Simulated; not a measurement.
**Optical response of Cs2CdCl4**

Wanted: where Cs2CdCl4 starts to absorb, how strongly, and its refractive index.

Program: an electronic-structure code. Level of theory: DFT, PBE, plane-wave PAW, default files, scalar-relativistic, independent-particle optical response without local fields. Results are calculated unless marked as measured.

### 1. The starting structure

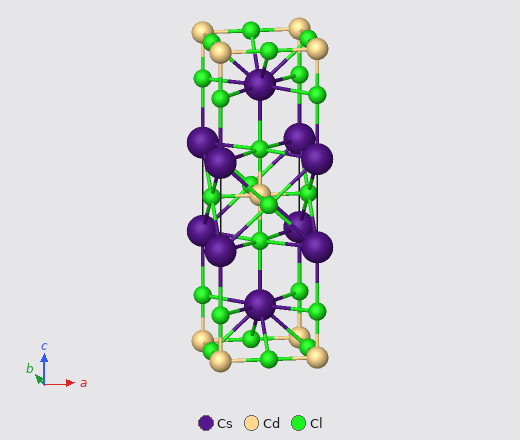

The cell as given, slightly off an axis (caesium purple, cadmium orange, chlorine green). This picture shows the conventional cell, with its axes. Some periodic images of atoms are drawn too.

### 2. Ground state and bands

The self-consistent density comes first; it also tells whether there is a gap, which decides the occupations and the need for a Drude term.

This step: DFT, PBE, plane-wave PAW, default files, scalar-relativistic, ground state.

input.yaml

```yaml
crystal:
  lattice:
    - [-2.63, 2.63, 8.44]
    - [2.63, -2.63, 8.44]
    - [2.63, 2.63, -8.44]
  atoms:
    - { symbol: Cs, position: [0.643, 0.643, 0.0] }
    - { symbol: Cs, position: [0.357, 0.357, 0.0] }
    - { symbol: Cd, position: [0.0, 0.0, 0.0] }
    - { symbol: Cl, position: [0.0, 0.5, 0.5] }
    - { symbol: Cl, position: [0.5, 0.0, 0.5] }
    - { symbol: Cl, position: [0.851, 0.851, 0.0] }
    - { symbol: Cl, position: [0.149, 0.149, 0.0] }
kpoints:
  mp_grid: { grid: [6, 6, 6] }
  band_path:
    path:
      - [[0.0, 0.0, 0.0], [-0.5, 0.5, 0.0], [-0.5, 0.5, -0.04855082], [-0.27427541, 0.27427541, -0.27427541], [0.0, 0.0, 0.0], [0.5, 0.5, -0.5], [0.27427541, 0.72572459, -0.72572459], [0.0, 0.5, -0.5], [-0.25, 0.75, -0.25], [0.04855082, 0.95144918, -0.5], [0.5, 0.5, -0.5]]
      - [[-0.5, 0.5, 0.0], [-0.25, 0.75, -0.25]]
    npoints: 5
scf:
  occupations: { method: fermi_dirac, width: 0.05 }
  n_extra_bands: 11
hamiltonian:
  xc: pbe
  pseudopotentials: { kind: paw }
output:
  forces: true
  stress: true
  populations: true
  write_bands: true
  write_density: true
  write_potential: true
  elf: true
  volumetric_format: npy
```

On the command line:

```bash
dft run input.yaml --threads 4 --pin off --max-ram 8192MiB --backend cpu --events-out ev --progress --plain --runs-dir out
```

Planned after this: spectrum; static response with local fields. Settings of the main run: response mesh 6×6×6, line width 0.15 eV, cutoff 420 eV, fixed occupations.

Q: Predict the gap on the path and least direct gap on the path.

Light drives vertical transitions, so the absorption sets in only above the least direct gap, 3.97 eV, apart from the broadening. At this level (PBE, independent particles) Cs2CdCl4 has a mean ε∞ = 3.20 (2.89 with local fields) and n = 1.79 at 1550 nm (E ∥ x); absorption sets in near 4.0 eV, and Im ε peaks at 8.3 eV (E ∥ x). The gap is indirect (3.39 eV), so absorption without phonons can begin only at the direct gap of 3.97 eV.

- gap on the path: 3.39 eV
- least direct gap on the path: 3.97 eV
- electronic dielectric constant ε∞, mean over x, y and z (by symmetry where fewer were run) (independent particles): 3.20
- absorption onset, first axis (α over 10⁴ cm⁻¹, or the direct gap if that lies higher): 3.97 eV
- main peak of Im epsilon, first axis: 8.35 eV
- electronic dielectric constant ε∞, mean over x, y and z (by symmetry where fewer were run) (static response with local fields): 2.89

Lines 0.15 eV wide carry a tail of absorption under the direct gap, past the threshold already at 3.93 eV. Absorption passes 10⁴ cm⁻¹ from the direct gap on, 3.97 eV, in the ultraviolet, so the visible is passed. Distinct maxima of Im ε, read by a parabola through the highest points, lie at 6.30 eV (3.0), 8.35 eV (4.4), 9.28 eV (3.1) and 12.25 eV (3.7) for E ∥ x or y. The f-sum over the summed bands holds 43.5 of the cell's 66 electrons outside the frozen cores, 20 of which lie in bands more than 12 eV below the Fermi level, whose transitions come at higher energies. Up to 14 eV the strength has a mean oscillator energy of 9.2 eV, and these transitions give 80 % of ε∞ − 1 along x; the rest comes from higher ones. Through 1 µm of it, D65 light comes out colourless (x = 0.314, y = 0.330; 84 % transmitted). With local fields and the functional's kernel the static response is 2.89 against 3.20 for independent particles (-10 %). In the base spectrum excitons and phonon-assisted transitions are missing, and so are local fields; PBE gaps are as a rule too small, which pulls the onset down and ε∞ up. In the base run ε includes the program's bounded estimate of what the bands above those summed add. Spin-orbit coupling is left out although heavy atoms are present.

Measured cost of this study's runs, whether or not they are used above (PBE, Cs2CdCl4, 7 atoms, k-mesh 6×6×6, cutoff 420 eV), all on 4 threads of Intel Xeon Platinum 8488C (Sapphire Rapids), shared host:

| run | dense mesh | wall time |
| --- | --- | --- |
| SCF and bands | – | 13 s |
| SCF and optical response | 6×6×6 | 60 s |
| dielectric response | – | 1.7 min |

[Logs are printed without paths, hosts, clocks, repeated set-up lines and the standing remarks that a program may print on its own settings, such as how far it seeks lower states.]

[Hosts, paths, dates, database ids (printed as entryN), source tags and the programs' standing remarks are cut or masked in the printed files.]
